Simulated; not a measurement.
## Run report: Si$_{8}$BO$_{16}$, molecular dynamics (part 1 of 3)

System: Si$_{8}$BO$_{16}$ (defect cell, 25 atoms in the cell).
Method: DFT LDA, scalar-relativistic, plane waves, PAW, PAW set soft_1, spin-polarised.

The structure derives from an entry of the Crystallography Open Database. One setting was made poor on purpose. It belongs to a series of runs on one base structure; here: dynamics from the start.

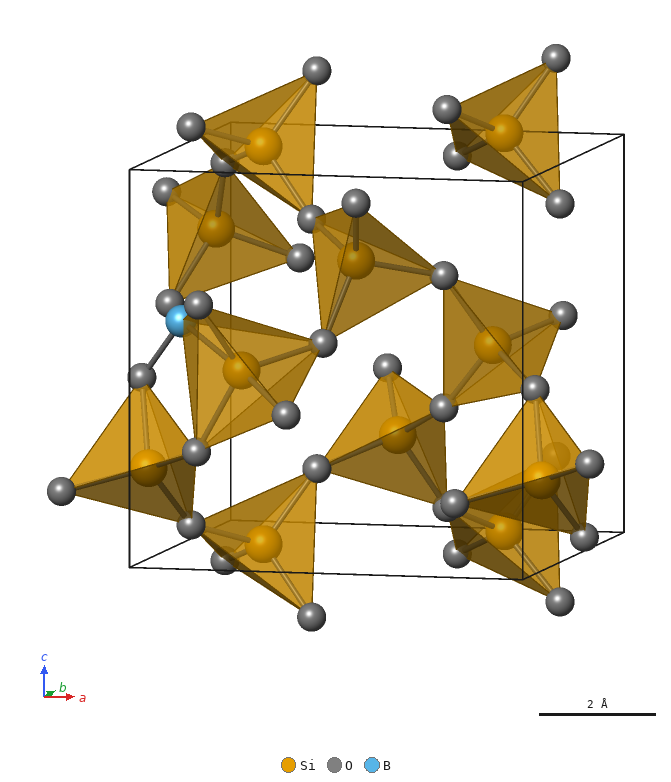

Fig. 1: The input geometry (polyhedral view of the cell of the calculation, seen slightly off an axis; polyhedra are completed across the faces of the cell). An atom can appear more than once, as a periodic image.

### Input file
```yaml
accuracy: low
crystal:
  lattice:
    - [-4.979, -4.979, 0.0]
    - [4.979, -4.979, 0.0]
    - [0.0, 0.0, 6.95]
  atoms:
    - { symbol: Si, position: [0.21046358, 0.50657254, 0.00479736] }
    - { symbol: Si, position: [-0.00121642, 0.19243236, 0.22678183] }
    - { symbol: Si, position: [0.79460022, 0.50200813, 0.52352936] }
    - { symbol: Si, position: [0.01429864, 0.79968994, 0.75686642] }
    - { symbol: O, position: [0.32835307, 0.57502739, 0.18992848] }
    - { symbol: O, position: [0.94825899, 0.32278376, 0.4378316] }
    - { symbol: O, position: [0.69364485, 0.41006421, 0.70599345] }
    - { symbol: O, position: [0.06960934, 0.67304374, 0.93937019] }
    - { symbol: O, position: [0.92934469, 0.67315164, 0.58167444] }
    - { symbol: O, position: [0.65496925, 0.56124202, 0.3546888] }
    - { symbol: O, position: [0.06990565, 0.33689758, 0.06918992] }
    - { symbol: O, position: [0.34953015, 0.44164339, 0.83354638] }
    - { symbol: Si, position: [0.69834893, -0.0100644, -0.00503101] }
    - { symbol: Si, position: [0.49934861, 0.71032006, 0.26360147] }
    - { symbol: Si, position: [0.27668738, 0.0317509, 0.49990947] }
    - { symbol: Si, position: [0.50142551, 0.29101988, 0.75189159] }
    - { symbol: O, position: [0.80254086, 0.09567588, 0.17379969] }
    - { symbol: O, position: [0.43266224, 0.86725476, 0.41190368] }
    - { symbol: O, position: [0.20238765, 0.89657543, 0.67780461] }
    - { symbol: O, position: [0.54126212, 0.13514247, 0.91598691] }
    - { symbol: O, position: [0.44352039, 0.18894853, 0.55463573] }
    - { symbol: O, position: [0.15865865, 0.0456365, 0.28986325] }
    - { symbol: O, position: [0.601407, 0.79975065, 0.07432081] }
    - { symbol: O, position: [0.85112511, 0.94598563, 0.82723727] }
    - { symbol: B, position: [0.06734823, 0.25397649, 0.59088992], spin: 0.18 }
magnetization:
  spin_polarized: true
basis:
  ecutwfc: 420.0
kpoints:
  mp_grid: { grid: [1, 1, 1] }
hamiltonian:
  xc: lda
  pseudopotentials: { kind: paw, paw: { folder: soft_1 } }
scf:
  occupations: { method: fermi_dirac, width: 0.002 }
  lower_state_search: "off"
  max_iter: 66
md:
  timestep: 1
  n_steps: 200
  ensemble: nvt_nose_hoover
  temperature: 1500.0
  initial_velocities: maxwell_boltzmann
  seed: 518469
  nose_hoover: { tau: 100.0, chain_length: 1 }
```

Run on 1 thread of Arm Neoverse V1, 24 GiB of memory available, shared host.

Command:
```bash
dft run input.yaml --threads 1 --pin off --max-ram 3072MiB --backend cpu --events-out ev --progress --plain --runs-dir out
```

### Log
```
Warning: md: disabling space-group detection — thermal motion breaks the input geometry's symmetry, so no spatial operation reduces the k-mesh or symmetrises the density; time reversal is kept, so that k and −k are solved as one point where they differ and the mesh holds both, and exact exchange and, on two spinor components, a DFT+U term hold to it where the run has them: on two components no moment then forms, and a state that bears one, which a typed moment (crystal.atoms[].spin; refused beside efield: under a hybrid functional) reaches, can lie lower, under hf by electronvolts; crystal.symmetry.detect: false (a key that needs symmetry detection or time reversal refuses this as the deck is read) with time_reversal: false beside it drops time reversal too
Warning: [file] the record states the generating functional pbe (its physics header spells it `PBE`), which answers neither for hamiltonian.xc's functional nor for the lda family's — results may be inconsistent (PPs are generated against a specific XC)
Warning: [file] the record states the generating functional pbe (its physics header spells it `PBE`), which answers neither for hamiltonian.xc's functional nor for the lda family's — results may be inconsistent (PPs are generated against a specific XC)
Warning: [file] the record states the generating functional pbe (its physics header spells it `PBE`), which answers neither for hamiltonian.xc's functional nor for the lda family's — results may be inconsistent (PPs are generated against a specific XC)
Engine: dft, aarch64-unknown-linux-gnu
Pseudopotentials: kind: paw
Pseudopotential: Si, paw, valence charge 4, recommended cutoff 420 eV (normal), [file]
Pseudopotential: O, paw, valence charge 6, recommended cutoff 420 eV (normal), [file]
Pseudopotential: B, paw, valence charge 3, recommended cutoff 420 eV (normal), [file]
Functional definition: SPW92
  exchange = slater_x
  correlation = pw_c
Crystal: 25 atoms, lattice volume = 344.587 Å³
Basis set: ecut = 420 eV, 6747 PW (Γ)
Bands: 91, of which v1, the nominal top of the filled ones, is band 66 counted from 1 (65 counted from 0)
Symmetry: 1 space group operations
k-points: 1
Non-local potential: Si, projectors of the file, l = 0: 2, l = 1: 2, l = 2: 1
Non-local potential: O, projectors of the file, l = 0: 2, l = 1: 2, l = 2: 1
Non-local potential: B, projectors of the file, l = 0: 2, l = 1: 2, l = 2: 1
PAW form: soft (Blöchl's): semilocal exchange-correlation on the pseudo side does not see the compensation charge
PAW frozen core: Si, regenerated for the run's functional, and the local potential with it (the file was generated under x = pbe(κ = 0.804, μ = 0.2195149727645171), c = pbe(β = 0.06672455060314922))
PAW frozen core: O, regenerated for the run's functional, and the local potential with it (the file was generated under x = pbe(κ = 0.804, μ = 0.2195149727645171), c = pbe(β = 0.06672455060314922))
PAW frozen core: B, regenerated for the run's functional, and the local potential with it (the file was generated under x = pbe(κ = 0.804, μ = 0.2195149727645171), c = pbe(β = 0.06672455060314922))
PAW one-centre angular grid: Si, 110 points (default); XC on 64 Gauss nodes
PAW one-centre angular grid: O, 110 points (default); XC on 64 Gauss nodes
PAW one-centre angular grid: B, 110 points (default); XC on 64 Gauss nodes
Initial density: superposition of atomic densities (chi_scale 0.1, normalization cell, long waves kept (reshape's long-wave potential 0.23 eV rms))
Starting moments: Σ|m| = 0.18 μB on 1 of 25 sites
Initial wavefunctions: pseudopotential atomic-orbital guess
Functional: x = slater, c = lda
SCF iter   1: F=—  HF=-13937.769506 eV  |F-HF|=—  |Δ(HF+E_count)|=         —  Δρ=5.93e-2 (↑5.93e-2 ↓5.72e-2)  dr2=4.23e1  dr2_m=2.05e-1  M=1.000 μB ∫|m|=1.003 μB  β_m=1.00  ethr=3.10e-3  ⟨swp⟩=7.0  Hψ=874  notcnv=0  defer=2
preconditioner: auto → Resta (q_TF=auto, 2.322 Å⁻¹)  ε∞=2.7  [insulator: Δε(μ)=0.149 eV  Ē_g=17.332 eV  σ=0.002 eV  W_gap=1.00  n_scr=80 (ndim 8)  ℏωp=22.9 eV  f_vac=0.091  D(μ)=0.00/eV (n_scr^D=0)  ε∞_Penn≈2.7]
spin=Collinear: Resta preconditioning applied to the charge; magnetization (m = ρ↑ − ρ↓) channel mixes plain (no charge-response kernel on spin).
SCF iter   2: F=—  HF=-13928.089119 eV  |F-HF|=—  |Δ(HF+E_count)|=    9.68e0  Δρ=2.71e-2 (↑2.71e-2 ↓2.64e-2)  dr2=9.74e0  dr2_m=1.51e-2  M=1.000 μB ∫|m|=1.027 μB  β_m=1.00  ethr=3.10e-3  ⟨swp⟩=3.0  Hψ=351  notcnv=0  defer=43
SCF iter   3: F=—  HF=-13925.586712 eV  |F-HF|=—  |Δ(HF+E_count)|=    2.50e0  Δρ=1.40e-2 (↑1.40e-2 ↓1.37e-2)  dr2=1.41e0  dr2_m=2.72e-3  M=1.000 μB ∫|m|=1.034 μB  β_m=1.00  ethr=3.10e-3  ⟨swp⟩=3.0  Hψ=323  notcnv=0  defer=43
SCF iter   4: F=—  HF=-13925.214818 eV  |F-HF|=—  |Δ(HF+E_count)|=   3.72e-1  Δρ=2.30e-3 (↑2.30e-3 ↓2.18e-3)  dr2=7.30e-2  dr2_m=8.11e-4  M=1.000 μB ∫|m|=1.040 μB  β_m=0.30  ethr=1.08e-3  ⟨swp⟩=3.0  Hψ=252  notcnv=0  defer=43
SCF iter   5: F=—  HF=-13925.213184 eV  |F-HF|=—  |Δ(HF+E_count)|=   1.63e-3  Δρ=1.36e-3 (↑1.36e-3 ↓1.30e-3)  dr2=2.71e-2  dr2_m=4.59e-4  M=1.000 μB ∫|m|=1.040 μB  β_m=1.00  ethr=5.57e-5  ⟨swp⟩=2.0  Hψ=218  notcnv=0  defer=43
SCF iter   6: F=—  HF=-13925.215533 eV  |F-HF|=—  |Δ(HF+E_count)|=   2.35e-3  Δρ=4.97e-4 (↑4.97e-4 ↓4.90e-4)  dr2=2.99e-3  dr2_m=2.08e-5  M=1.000 μB ∫|m|=1.041 μB  β_m=1.00  ethr=2.07e-5  ⟨swp⟩=3.0  Hψ=252  notcnv=0  defer=43
SCF iter   7: F=—  HF=-13925.216750 eV  |F-HF|=—  |Δ(HF+E_count)|=   1.22e-3  Δρ=2.47e-4 (↑2.47e-4 ↓2.39e-4)  dr2=7.35e-4  dr2_m=2.74e-6  M=1.000 μB ∫|m|=1.041 μB  β_m=1.00  ethr=2.29e-6  ⟨swp⟩=3.0  Hψ=249  notcnv=0  defer=43
SCF iter   8: F=—  HF=-13925.217238 eV  |F-HF|=—  |Δ(HF+E_count)|=   4.88e-4  Δρ=8.99e-5 (↑8.99e-5 ↓8.96e-5)  dr2=1.25e-4  dr2_m=4.21e-7  M=1.000 μB ∫|m|=1.041 μB  β_m=0.30  ethr=5.61e-7  ⟨swp⟩=3.5  Hψ=267  notcnv=0  defer=43
Mixer restart at iter 8: flushing history
spin-set hold released at iteration 8 (site moments contracting): the magnetisation degrees of freedom join the quasi-Newton model from the next iteration; the mixer history was flushed
SCF iter   9: F=—  HF=-13925.217309 eV  |F-HF|=—  |Δ(HF+E_count)|=   7.06e-5  Δρ=6.48e-5 (↑6.48e-5 ↓6.31e-5)  dr2=6.79e-5  dr2_m=1.78e-7  M=1.000 μB ∫|m|=1.041 μB  β_m=0.65  ethr=9.57e-8  ⟨swp⟩=2.0  Hψ=144  notcnv=0  defer=43
SCF iter  10: F=—  HF=-13925.217412 eV  |F-HF|=—  |Δ(HF+E_count)|=   1.03e-4  Δρ=1.82e-5 (↑1.82e-5 ↓1.36e-5)  dr2=4.63e-6  dr2_m=8.47e-8  M=1.000 μB ∫|m|=1.041 μB  β_m=0.73  ethr=5.19e-8  ⟨swp⟩=2.0  Hψ=244  notcnv=0  defer=43
SCF iter  11: F=—  HF=-13925.217415 eV  |F-HF|=—  |Δ(HF+E_count)|=   3.59e-6  Δρ=1.17e-5 (↑9.59e-6 ↓1.17e-5)  dr2=1.44e-6  dr2_m=7.66e-9  M=1.000 μB ∫|m|=1.041 μB  β_m=0.70  ethr=3.54e-9  ⟨swp⟩=2.0  Hψ=270  notcnv=0  defer=43
iter 12 did not close the SCF: its close was put off for a magnetic moment that had not settled (scf_convergence_deferred on its scf_iter line)
SCF iter  12: F=-13925.217416 eV  HF=-13925.217416 eV  |F-HF|=2.60e-9  |Δ(HF+E_count)|=   3.43e-7  Δρ=2.39e-6 (↑2.01e-6 ↓2.39e-6)  dr2=7.12e-8  dr2_m=1.45e-9  M=1.000 μB ∫|m|=1.041 μB  β_m=0.80  ethr=7.63e-11  ⟨swp⟩=3.0  Hψ=688  notcnv=0
SCF iter  13: F=-13925.217416 eV  HF=-13925.217416 eV  |F-HF|=7.05e-9  |Δ(HF+E_count)|=   2.63e-8  Δρ=1.14e-6 (↑1.14e-6 ↓1.01e-6)  dr2=1.27e-8  dr2_m=1.21e-10  M=1.000 μB ∫|m|=1.041 μB  ethr=5.43e-11  ⟨swp⟩=3.0  Hψ=626  notcnv=0
SCF 1 converged in 13 iterations: F = -13925.217416 eV  dr2 = 1.27e-8
  greatest PAW one-centre occupation: 0.861 electrons in one spin orbital (limit 2), on the O atom at site 21 (counted from 0), in its partial waves of l = 0
md step     0: t =     0.00 fs  T =  1500.0 K  F+E_penalty+E_count = -13925.21741556 eV  E_kin = 4.653360 eV  conserved = -13920.56405560 eV  (13 SCF iters)
Initial density: handed on by an earlier stage of this run
Starting moments: Σ|m| = 0.18 μB on 1 of 25 sites; this step starts from the density that it was given
Initial wavefunctions: those handed on with the density
iter 1 solved again at ethr=3.44e-5 eV; its pass at ethr=3.10e-3 eV (dr2=4.50e-2 eV) is discarded
SCF iter   1: F=—  HF=-13925.148816 eV  |F-HF|=—  |Δ(HF+E_count)|=         —  Δρ=1.99e-3 (↑1.99e-3 ↓1.93e-3)  dr2=5.16e-2  dr2_m=3.54e-4  M=1.000 μB ∫|m|=1.042 μB  β_m=0.30  ethr=3.44e-5  ⟨swp⟩=5.0  Hψ=912  notcnv=0
preconditioner: auto → Resta (q_TF=auto, 2.322 Å⁻¹)  ε∞=3.0  [insulator: Δε(μ)=1.177 eV  Ē_g=16.118 eV  σ=0.002 eV  W_gap=1.00  n_scr=80 (ndim 8)  ℏωp=22.9 eV  f_vac=0.181  D(μ)=0.00/eV (n_scr^D=0)  ε∞_Penn≈3.0]
spin=Collinear: Resta preconditioning applied to the charge; magnetization (m = ρ↑ − ρ↓) channel mixes plain (no charge-response kernel on spin).
[...]
md step     1: t =     1.00 fs  T =  1471.6 K  F+E_penalty+E_count = -13925.12764543 eV  E_kin = 4.565164 eV  conserved = -13920.56248372 eV  (8 SCF iters)
[... from here on the SCF iterations and repeated set-up lines of each step are left out, up to the last step ...]
md step     2: t =     2.00 fs  T =  1391.0 K  F+E_penalty+E_count = -13924.87494537 eV  E_kin = 4.315257 eV  conserved = -13920.55971300 eV  (8 SCF iters)
md step     3: t =     3.00 fs  T =  1271.6 K  F+E_penalty+E_count = -13924.50101688 eV  E_kin = 3.944929 eV  conserved = -13920.55619588 eV  (8 SCF iters)
md step     4: t =     4.00 fs  T =  1130.8 K  F+E_penalty+E_count = -13924.06016743 eV  E_kin = 3.508036 eV  conserved = -13920.55242693 eV  (8 SCF iters)
md step     5: t =     5.00 fs  T =   987.3 K  F+E_penalty+E_count = -13923.61118276 eV  E_kin = 3.062864 eV  conserved = -13920.54894148 eV  (8 SCF iters)
md step     6: t =     6.00 fs  T =   858.6 K  F+E_penalty+E_count = -13923.20865956 eV  E_kin = 2.663509 eV  conserved = -13920.54625117 eV  (8 SCF iters)
md step     7: t =     7.00 fs  T =   758.1 K  F+E_penalty+E_count = -13922.89485209 eV  E_kin = 2.351851 eV  conserved = -13920.54473448 eV  (8 SCF iters)
md step     8: t =     8.00 fs  T =   693.6 K  F+E_penalty+E_count = -13922.69367823 eV  E_kin = 2.151667 eV  conserved = -13920.54453467 eV  (8 SCF iters)
md step     9: t =     9.00 fs  T =   666.1 K  F+E_penalty+E_count = -13922.60839753 eV  E_kin = 2.066364 eV  conserved = -13920.54552264 eV  (8 SCF iters)
md step    10: t =    10.00 fs  T =   670.8 K  F+E_penalty+E_count = -13922.62351495 eV  E_kin = 2.080840 eV  conserved = -13920.54734497 eV  (8 SCF iters)
md step    11: t =    11.00 fs  T =   698.4 K  F+E_penalty+E_count = -13922.71017471 eV  E_kin = 2.166751 eV  conserved = -13920.54953873 eV  (8 SCF iters)
md step    12: t =    12.00 fs  T =   738.0 K  F+E_penalty+E_count = -13922.83333227 eV  E_kin = 2.289541 eV  conserved = -13920.55165922 eV  (8 SCF iters)
md step    13: t =    13.00 fs  T =   778.6 K  F+E_penalty+E_count = -13922.95876583 eV  E_kin = 2.415350 eV  conserved = -13920.55337422 eV  (8 SCF iters)
md step    14: t =    14.00 fs  T =   811.1 K  F+E_penalty+E_count = -13923.05846387 eV  E_kin = 2.516348 eV  conserved = -13920.55450257 eV  (8 SCF iters)
md step    15: t =    15.00 fs  T =   829.7 K  F+E_penalty+E_count = -13923.11372680 eV  E_kin = 2.573848 eV  conserved = -13920.55500504 eV  (8 SCF iters)
md step    16: t =    16.00 fs  T =   831.4 K  F+E_penalty+E_count = -13923.11603864 eV  E_kin = 2.579220 eV  conserved = -13920.55494956 eV  (8 SCF iters)
md step    17: t =    17.00 fs  T =   816.5 K  F+E_penalty+E_count = -13923.06618042 eV  E_kin = 2.533049 eV  conserved = -13920.55447047 eV  (8 SCF iters)
md step    18: t =    18.00 fs  T =   787.5 K  F+E_penalty+E_count = -13922.97218516 eV  E_kin = 2.443140 eV  conserved = -13920.55373345 eV  (8 SCF iters)
md step    19: t =    19.00 fs  T =   748.5 K  F+E_penalty+E_count = -13922.84673577 eV  E_kin = 2.321964 eV  conserved = -13920.55289381 eV  (8 SCF iters)
md step    20: t =    20.00 fs  T =   704.1 K  F+E_penalty+E_count = -13922.70461528 eV  E_kin = 2.184152 eV  conserved = -13920.55205872 eV  (8 SCF iters)
md step    21: t =    21.00 fs  T =   659.1 K  F+E_penalty+E_count = -13922.56079584 eV  E_kin = 2.044604 eV  conserved = -13920.55127068 eV  (8 SCF iters)
md step    22: t =    22.00 fs  T =   618.1 K  F+E_penalty+E_count = -13922.42948582 eV  E_kin = 1.917527 eV  conserved = -13920.55052306 eV  (8 SCF iters)
```
